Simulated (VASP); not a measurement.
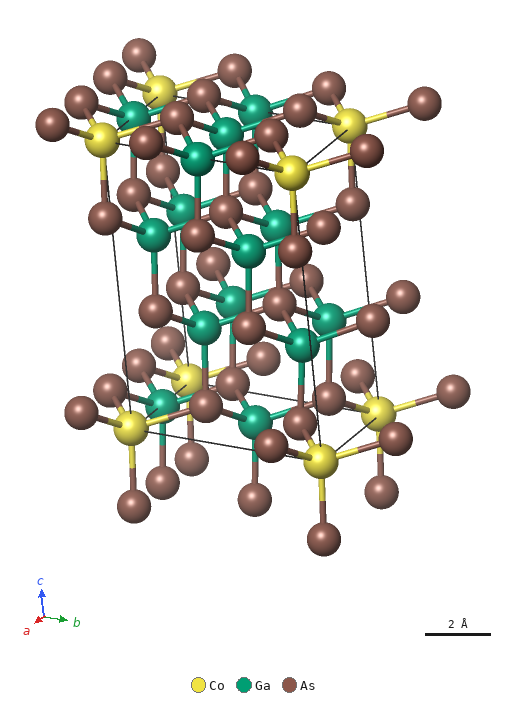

Fig. 1: The structure as given in the input (ball-and-stick view of the reduced cell, seen slightly off an axis; bonded neighbours outside the cell are drawn too). An atom can appear more than once, as a periodic image. Near neighbours in the periodic cell (some may lie outside the picture): Co has 4 As at 2.41 to 2.49 Å; Ga has 4 As at 2.36 to 2.52 Å; As has 1 Co at 2.41 to 2.49 Å and 3 Ga at 2.38 to 2.51 Å; As has 4 Ga at 2.36 to 2.52 Å.

**Geometry relaxation of Ga₁₁CoAs₁₂ (part 1 of 8)**

- system: Ga₁₁CoAs₁₂ (defect cell, 24 atoms in the cell)
- method: Kohn-Sham DFT of a periodic cell, PBEsol, DFT+U, VASP PAW PBE potentials, recommended, spin-polarised (VASP 6.6.1)

The structure derives from an entry of the Crystallography Open Database. It belongs to a series of runs on one base structure; here: atoms moved at random by about 0.05 A.

INCAR
```
PREC = Accurate
ENCUT = 350
EDIFF = 1E-5
ISMEAR = 0
SIGMA = 0.03
LREAL = Auto
LASPH = True
NELM = 120
ALGO = Normal
ISIF = 2
LWAVE = False
LCHARG = False
ISPIN = 2
MAGMOM = 3 0 0 0 0 0 0 0 0 0 0 0 0 0 0 0 0 0 0 0 0 0 0 0
LORBIT = 11
NUPDOWN = 3
LMAXMIX = 4
LDAU = True
LDAUTYPE = 2
LDAUL = 2 -1 -1
LDAUU = 4 0 0
LDAUJ = 0 0 0
LDAUPRINT = 1
GGA = PS
IBRION = 2
NSW = 60
EDIFFG = -0.03
NELECT = 213.0
ISYM = 0
KPAR = 2
```

KPOINTS
```
Automatic mesh
0
Gamma
  2 2 2
```

POSCAR
```
Ga11CoAs12
1.0
    0.0000000000      8.4805500000      8.4805500000
    5.6537000000      0.0000000000      5.6537000000
    5.6537000000      5.6537000000      0.0000000000
Co Ga As
1 11 12
Direct
    0.0032500000     -0.0023820000     -0.0057950000
   -0.0000900000      0.0087880000      0.4907150000
   -0.0046770000      0.5022550000     -0.0004800000
   -0.0019940000      0.5070700000      0.5022480000
    0.3351320000      0.0004860000     -0.0054950000
    0.3353600000     -0.0059170000      0.5034300000
    0.3324870000      0.5066740000      0.0049480000
    0.3380350000      0.4898960000      0.4998560000
    0.6696160000      0.0037630000     -0.0078020000
    0.6643590000     -0.0081110000      0.5059190000
    0.6675450000      0.5035470000     -0.0016960000
    0.6670400000      0.5015740000      0.4962830000
    0.0845220000      0.1254100000      0.1263500000
    0.0855410000      0.1258350000      0.6221760000
    0.0817380000      0.6292730000      0.1230240000
    0.0805180000      0.6287660000      0.6192970000
    0.4202970000      0.1207590000      0.1310140000
    0.4215730000      0.1250940000      0.6258800000
    0.4214100000      0.6257700000      0.1198130000
    0.4209980000      0.6244530000      0.6199610000
    0.7524390000      0.1264580000      0.1289110000
    0.7520690000      0.1301350000      0.6140990000
    0.7504640000      0.6266380000      0.1206020000
    0.7532790000      0.6312860000      0.6233650000
```

Run as:
```bash
cat potpaw_PBE.64/Co/POTCAR potpaw_PBE.64/Ga_d/POTCAR potpaw_PBE.64/As/POTCAR > POTCAR
mpirun -np 4 vasp_std > vasp.out
```

OSZICAR
```
N       E                     dE             d eps       ncg     rms          rms(c)
DAV:   1     0.203630559101E+04    0.20363E+04   -0.69786E+04  4216   0.181E+03
DAV:   2     0.310918002264E+03   -0.17254E+04   -0.16694E+04  4456   0.519E+02
DAV:   3    -0.628755291171E+02   -0.37379E+03   -0.34418E+03  4896   0.183E+02
DAV:   4    -0.105307780831E+03   -0.42432E+02   -0.41129E+02  5264   0.590E+01
DAV:   5    -0.107459411031E+03   -0.21516E+01   -0.21328E+01  5816   0.142E+01    0.219E+01
DAV:   6    -0.122095858926E+03   -0.14636E+02   -0.82757E+01  4780   0.699E+01    0.618E+01
DAV:   7    -0.108800887411E+03    0.13295E+02   -0.31666E+01  5048   0.240E+01    0.278E+01
DAV:   8    -0.102815729715E+03    0.59852E+01   -0.14240E+01  5320   0.237E+01    0.583E+00
DAV:   9    -0.103972871406E+03   -0.11571E+01   -0.46244E+00  5704   0.947E+00    0.594E+00
DAV:  10    -0.104031798570E+03   -0.58927E-01   -0.70588E-01  5200   0.401E+00    0.398E+00
DAV:  11    -0.103902623807E+03    0.12917E+00   -0.35472E-01  5088   0.451E+00    0.161E+00
DAV:  12    -0.103926293888E+03   -0.23670E-01   -0.13570E-01  5232   0.158E+00    0.106E+00
DAV:  13    -0.103932955092E+03   -0.66612E-02   -0.28589E-02  6352   0.802E-01    0.619E-01
DAV:  14    -0.103935387187E+03   -0.24321E-02   -0.14945E-02  5392   0.887E-01    0.286E-01
DAV:  15    -0.103936187778E+03   -0.80059E-03   -0.85703E-03  5008   0.297E-01    0.141E-01
DAV:  16    -0.103936650977E+03   -0.46320E-03   -0.16563E-03  5016   0.146E-01    0.126E-01
DAV:  17    -0.103936828836E+03   -0.17786E-03   -0.34776E-04  4624   0.146E-01    0.971E-02
DAV:  18    -0.103936858367E+03   -0.29530E-04   -0.21118E-04  4024   0.541E-02    0.929E-02
DAV:  19    -0.103936839282E+03    0.19085E-04   -0.35360E-05  3750   0.464E-02    0.627E-02
DAV:  20    -0.103936827454E+03    0.11828E-04   -0.18416E-05  3384   0.291E-02    0.437E-02
DAV:  21    -0.103936821803E+03    0.56507E-05   -0.14383E-05  3316   0.235E-02
   1 F= -.10393682E+03 E0= -.10393592E+03  d E =-.103937E+03  mag=     3.0000
       N       E                     dE             d eps       ncg     rms          rms(c)
DAV:   1    -0.103989072838E+03   -0.52245E-01   -0.67107E+01  5120   0.235E+01    0.136E+00
DAV:   2    -0.104317258376E+03   -0.32819E+00   -0.34055E+00  5192   0.750E+00    0.713E-01
DAV:   3    -0.104330576469E+03   -0.13318E-01   -0.21711E-01  5528   0.301E+00    0.435E-01
DAV:   4    -0.104331459253E+03   -0.88278E-03   -0.31179E-02  5656   0.118E+00    0.302E-01
DAV:   5    -0.104330834384E+03    0.62487E-03   -0.64060E-03  4984   0.682E-01    0.180E-01
DAV:   6    -0.104330962799E+03   -0.12842E-03   -0.28914E-03  5208   0.294E-01    0.533E-02
DAV:   7    -0.104331014667E+03   -0.51867E-04   -0.47390E-04  5624   0.198E-01    0.286E-02
DAV:   8    -0.104331023277E+03   -0.86105E-05   -0.11900E-04  4872   0.862E-02    0.189E-02
DAV:   9    -0.104331028410E+03   -0.51333E-05   -0.31437E-05  3552   0.394E-02
   2 F= -.10433103E+03 E0= -.10433081E+03  d E =-.394207E+00  mag=     3.0000
       N       E                     dE             d eps       ncg     rms          rms(c)
DAV:   1    -0.104310656605E+03    0.20367E-01   -0.18076E+01  5136   0.119E+01    0.656E-01
DAV:   2    -0.104381517413E+03   -0.70861E-01   -0.72624E-01  5616   0.314E+00    0.308E-01
DAV:   3    -0.104383182834E+03   -0.16654E-02   -0.24568E-02  5648   0.750E-01    0.171E-01
DAV:   4    -0.104382856004E+03    0.32683E-03   -0.18151E-03  5216   0.447E-01    0.107E-01
DAV:   5    -0.104382737436E+03    0.11857E-03   -0.96888E-04  5568   0.254E-01    0.393E-02
DAV:   6    -0.104382783799E+03   -0.46363E-04   -0.54317E-04  4768   0.142E-01    0.265E-02
DAV:   7    -0.104382787007E+03   -0.32086E-05   -0.70023E-05  4664   0.938E-02
   3 F= -.10438279E+03 E0= -.10438278E+03  d E =-.445965E+00  mag=     3.0000
       N       E                     dE             d eps       ncg     rms          rms(c)
DAV:   1    -0.104400073924E+03   -0.17290E-01   -0.62896E+00  4968   0.700E+00    0.415E-01
DAV:   2    -0.104423001570E+03   -0.22928E-01   -0.24282E-01  5604   0.195E+00    0.259E-01
DAV:   3    -0.104423822438E+03   -0.82087E-03   -0.13790E-02  5476   0.686E-01    0.187E-01
DAV:   4    -0.104423718116E+03    0.10432E-03   -0.14323E-03  4928   0.298E-01    0.996E-02
DAV:   5    -0.104423590914E+03    0.12720E-03   -0.64324E-04  5076   0.235E-01    0.663E-02
DAV:   6    -0.104423606049E+03   -0.15136E-04   -0.43537E-04  4896   0.117E-01    0.212E-02
DAV:   7    -0.104423616365E+03   -0.10315E-04   -0.13251E-04  5320   0.116E-01    0.118E-02
DAV:   8    -0.104423617566E+03   -0.12014E-05   -0.18899E-05  3000   0.483E-02
   4 F= -.10442362E+03 E0= -.10442362E+03  d E =-.408306E-01  mag=     3.0000
       N       E                     dE             d eps       ncg     rms          rms(c)
DAV:   1    -0.104424009939E+03   -0.39357E-03   -0.24168E+00  4976   0.433E+00    0.257E-01
DAV:   2    -0.104432063032E+03   -0.80531E-02   -0.85673E-02  5620   0.116E+00    0.165E-01
DAV:   3    -0.104432393796E+03   -0.33076E-03   -0.54317E-03  5354   0.445E-01    0.121E-01
DAV:   4    -0.104432357584E+03    0.36213E-04   -0.60068E-04  4960   0.207E-01    0.616E-02
DAV:   5    -0.104432317817E+03    0.39766E-04   -0.26144E-04  4900   0.147E-01    0.431E-02
DAV:   6    -0.104432327700E+03   -0.98829E-05   -0.18122E-04  4928   0.835E-02    0.129E-02
DAV:   7    -0.104432334507E+03   -0.68074E-05   -0.65232E-05  4320   0.808E-02
   5 F= -.10443233E+03 E0= -.10443233E+03  d E =-.495475E-01  mag=     3.0000
       N       E                     dE             d eps       ncg     rms          rms(c)
DAV:   1    -0.104432350318E+03   -0.22618E-04   -0.63428E-02  4960   0.706E-01    0.437E-02
DAV:   2    -0.104432550894E+03   -0.20058E-03   -0.21283E-03  5554   0.182E-01    0.309E-02
DAV:   3    -0.104432562655E+03   -0.11761E-04   -0.16281E-04  5236   0.812E-02    0.211E-02
DAV:   4    -0.104432562380E+03    0.27540E-06   -0.16714E-05  2994   0.385E-02
   6 F= -.10443256E+03 E0= -.10443256E+03  d E =-.497754E-01  mag=     3.0000
       N       E                     dE             d eps       ncg     rms          rms(c)
DAV:   1    -0.104434064653E+03   -0.15020E-02   -0.82166E-01  4816   0.256E+00    0.195E-01
DAV:   2    -0.104437113475E+03   -0.30488E-02   -0.29650E-02  5732   0.665E-01    0.104E-01
DAV:   3    -0.104437262645E+03   -0.14917E-03   -0.15123E-03  5412   0.273E-01    0.522E-02
DAV:   4    -0.104437253640E+03    0.90048E-05   -0.14657E-04  4808   0.132E-01    0.363E-02
DAV:   5    -0.104437249683E+03    0.39572E-05   -0.86719E-05  4832   0.684E-02
   7 F= -.10443725E+03 E0= -.10443725E+03  d E =-.468730E-02  mag=     3.0000
       N       E                     dE             d eps       ncg     rms          rms(c)
DAV:   1    -0.104437429119E+03   -0.17548E-03   -0.16099E-01  4832   0.113E+00    0.873E-02
DAV:   2    -0.104438008339E+03   -0.57922E-03   -0.56250E-03  5752   0.283E-01    0.457E-02
DAV:   3    -0.104438039576E+03   -0.31237E-04   -0.29622E-04  5480   0.121E-01    0.230E-02
DAV:   4    -0.104438038761E+03    0.81439E-06   -0.23640E-05  3056   0.613E-02
   8 F= -.10443804E+03 E0= -.10443804E+03  d E =-.547638E-02  mag=     3.0000
       N       E                     dE             d eps       ncg     rms          rms(c)
DAV:   1    -0.104438057287E+03   -0.17712E-04   -0.19308E-02  4842   0.394E-01    0.312E-02
DAV:   2    -0.104438127494E+03   -0.70207E-04   -0.67916E-04  5776   0.997E-02    0.228E-02
DAV:   3    -0.104438130702E+03   -0.32082E-05   -0.34718E-05  3764   0.414E-02
   9 F= -.10443813E+03 E0= -.10443813E+03  d E =-.556832E-02  mag=     3.0000
       N       E                     dE             d eps       ncg     rms          rms(c)
DAV:   1    -0.104438462320E+03   -0.33483E-03   -0.43583E-01  4904   0.184E+00    0.116E-01
DAV:   2    -0.104439690333E+03   -0.12280E-02   -0.11845E-02  5872   0.412E-01    0.651E-02
DAV:   3    -0.104439746567E+03   -0.56234E-04   -0.51178E-04  5160   0.150E-01    0.340E-02
DAV:   4    -0.104439743355E+03    0.32121E-05   -0.55329E-05  4392   0.831E-02
  10 F= -.10443974E+03 E0= -.10443974E+03  d E =-.161265E-02  mag=     3.0000
       N       E                     dE             d eps       ncg     rms          rms(c)
DAV:   1    -0.104439915967E+03   -0.16940E-03   -0.52151E-02  4952   0.639E-01    0.405E-02
DAV:   2    -0.104440059944E+03   -0.14398E-03   -0.13898E-03  5976   0.138E-01    0.254E-02
DAV:   3    -0.104440064351E+03   -0.44066E-05   -0.45450E-05  3964   0.424E-02
  11 F= -.10444006E+03 E0= -.10444006E+03  d E =-.193365E-02  mag=     3.0000
       N       E                     dE             d eps       ncg     rms          rms(c)
DAV:   1    -0.104439752743E+03    0.30720E-03   -0.20647E-01  4920   0.127E+00    0.821E-02
DAV:   2    -0.104440330566E+03   -0.57782E-03   -0.55146E-03  5866   0.274E-01    0.442E-02
DAV:   3    -0.104440355266E+03   -0.24700E-04   -0.21901E-04  5240   0.876E-02    0.235E-02
DAV:   4    -0.104440352769E+03    0.24962E-05   -0.19782E-05  3168   0.686E-02
  12 F= -.10444035E+03 E0= -.10444035E+03  d E =-.222207E-02  mag=     3.0000
       N       E                     dE             d eps       ncg     rms          rms(c)
DAV:   1    -0.104440054557E+03    0.30071E-03   -0.40814E-01  4696   0.180E+00    0.142E-01
DAV:   2    -0.104441442730E+03   -0.13882E-02   -0.12740E-02  5780   0.429E-01    0.809E-02
DAV:   3    -0.104441516574E+03   -0.73845E-04   -0.59612E-04  5236   0.143E-01    0.407E-02
DAV:   4    -0.104441512485E+03    0.40895E-05   -0.58895E-05  4320   0.701E-02
  13 F= -.10444151E+03 E0= -.10444151E+03  d E =-.115972E-02  mag=     3.0000
```

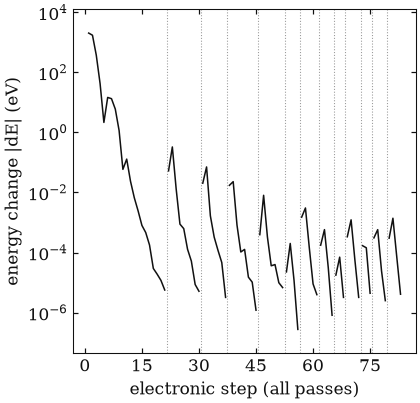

Fig. 2: Convergence of the self-consistent field: energy change |dE| against the electronic step. Each stretch between dotted lines is the SCF of one geometry step of a relaxation. The 13 ionic steps take 3 to 21 electronic steps each. The density is held fixed in the first few steps, and dE rises again when its update begins.

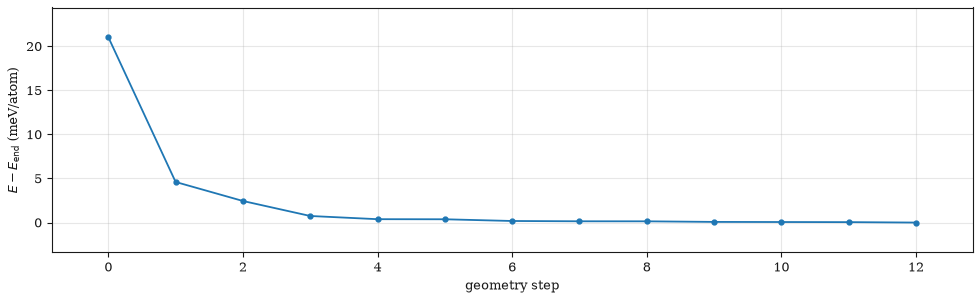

Fig. 3: Progress of the relaxation, step by step (steps are counted from 0).

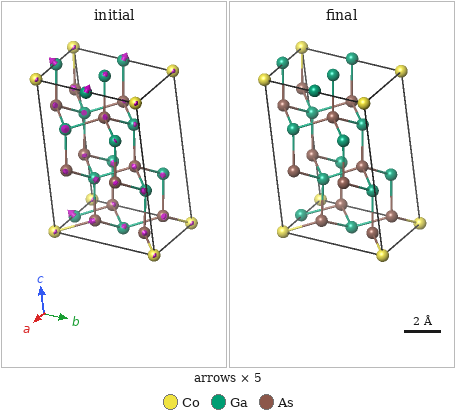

Fig. 4: Before (left) and after (right) the relaxation, at one scale (ball-and-stick view of the reduced cell, seen slightly off an axis). The pink arrows give the displacements, magnified 5 times. After 12 geometry steps the energy has fallen by 21.0 meV per atom. The largest force component goes from 1.2 to 0.027 eV/Å. The largest move is that of Ga4, 0.11 Å. Largest moves by element: Ga 0.11 Å, As 0.09 Å, Co 0.04 Å. The cell doesn't change. Distances before and after: Co1–As13 2.493 → 2.386 Å, Ga10–As24 2.356 → 2.462 Å, Ga4–As16 2.367 → 2.468 Å, Ga10–As18 2.379 → 2.454 Å. Among the angles that change: As13–Ga3–As15 108.0° → 114.1°, Ga2–As13–Ga5 111.4° → 106.5°, As13–Ga5–As17 108.4° → 113.1°. (Atoms are counted from 1 in the order of the input.)

Parts of OUTCAR
```
PREC = Accurate
   ENCUT = 350
   EDIFF = 1E-5
   ISMEAR = 0
   LREAL = Auto
   LASPH = True
   NELM = 120
   ISIF = 2
   ISPIN = 2
   LORBIT = 11
   NUPDOWN = 3
   GGA = PS
   IBRION = 2
   NSW = 60
   EDIFFG = -0.03
   NELECT = 213.0
   ISYM = 0

 ion  position               nearest neighbor table
   1  0.003  0.998  0.994-  15 2.41  14 2.43  21 2.46  13 2.49
   2  1.000  0.009  0.491-  13 2.38  22 2.43  14 2.46  16 2.48
   3  0.995  0.502  1.000-  23 2.40  13 2.46  15 2.48  16 2.48
   4  0.998  0.507  0.502-  16 2.37  24 2.40  15 2.48  14 2.49
   5  0.335  0.000  0.995-  18 2.41  19 2.45  13 2.45  17 2.51
   6  0.335  0.994  0.503-  20 2.41  17 2.43  14 2.45  18 2.50
   7  0.332  0.507  0.005-  19 2.40  15 2.46  20 2.51  17 2.52
   8  0.338  0.490  0.500-  18 2.38  20 2.48  19 2.48  16 2.52
   9  0.670  0.004  0.992-  17 2.44  23 2.46  22 2.47  21 2.51
  10  0.664  0.992  0.506-  24 2.36  18 2.38  21 2.46  22 2.47
  11  0.668  0.504  0.998-  19 2.41  23 2.41  24 2.45  21 2.46
  12  0.667  0.502  0.496-  20 2.41  22 2.43  23 2.45  24 2.52
  13  0.085  0.125  0.126-   2 2.38   5 2.45   3 2.46   1 2.49
  14  0.086  0.126  0.622-   1 2.43   6 2.45   2 2.46   4 2.49
  15  0.082  0.629  0.123-   1 2.41   7 2.46   4 2.48   3 2.48
  16  0.081  0.629  0.619-   4 2.37   2 2.48   3 2.48   8 2.52
  17  0.420  0.121  0.131-   6 2.43   9 2.44   5 2.51   7 2.52
  18  0.422  0.125  0.626-  10 2.38   8 2.38   5 2.41   6 2.50
  19  0.421  0.626  0.120-   7 2.40  11 2.41   5 2.45   8 2.48
  20  0.421  0.624  0.620-  12 2.41   6 2.41   8 2.48   7 2.51
  21  0.752  0.126  0.129-   1 2.46  11 2.46  10 2.46   9 2.51
  22  0.752  0.130  0.614-  12 2.43   2 2.43   9 2.47  10 2.47
  23  0.750  0.627  0.121-   3 2.40  11 2.41  12 2.45   9 2.46
  24  0.753  0.631  0.623-  10 2.36   4 2.40  11 2.45  12 2.52

IMPORTANT INFORMATION: All symmetrisations will be switched off!
NOSYMM: (Re-)initialisation of all symmetry stuff for point group C_1.

----------------------------------------------------------------------------------------

                                     Primitive cell

  volume of cell :     542.1501

  direct lattice vectors                    reciprocal lattice vectors
     0.000000000  8.480550000  8.480550000    -0.058958440  0.058958440  0.058958440
     5.653700000  0.000000000  5.653700000     0.088437660 -0.088437660  0.088437660
     5.653700000  5.653700000  0.000000000     0.088437660  0.088437660 -0.088437660

  length of vectors
    11.993308826  7.995539218  7.995539218     0.102119014  0.153178521  0.153178521

  position of ions in fractional coordinates (direct lattice)
     0.003250000  0.997618000  0.994205000
     0.999910000  0.008788000  0.490715000
     0.995323000  0.502255000  0.999520000
     0.998006000  0.507070000  0.502248000
     0.335132000  0.000486000  0.994505000
     0.335360000  0.994083000  0.503430000
     0.332487000  0.506674000  0.004948000
     0.338035000  0.489896000  0.499856000
     0.669616000  0.003763000  0.992198000
     0.664359000  0.991889000  0.505919000
     0.667545000  0.503547000  0.998304000
     0.667040000  0.501574000  0.496283000
     0.084522000  0.125410000  0.126350000
     0.085541000  0.125835000  0.622176000
     0.081738000  0.629273000  0.123024000
     0.080518000  0.628766000  0.619297000
     0.420297000  0.120759000  0.131014000
     0.421573000  0.125094000  0.625880000
     0.421410000  0.625770000  0.119813000
     0.420998000  0.624453000  0.619961000
     0.752439000  0.126458000  0.128911000
     0.752069000  0.130135000  0.614099000
     0.750464000  0.626638000  0.120602000
     0.753279000  0.631286000  0.623365000
```

The PBEsol+U relaxation behind this (24 atoms in its input) took 28 min on 4 MPI ranks of Intel Xeon 6975P-C (Granite Rapids). The host was shared with other jobs.
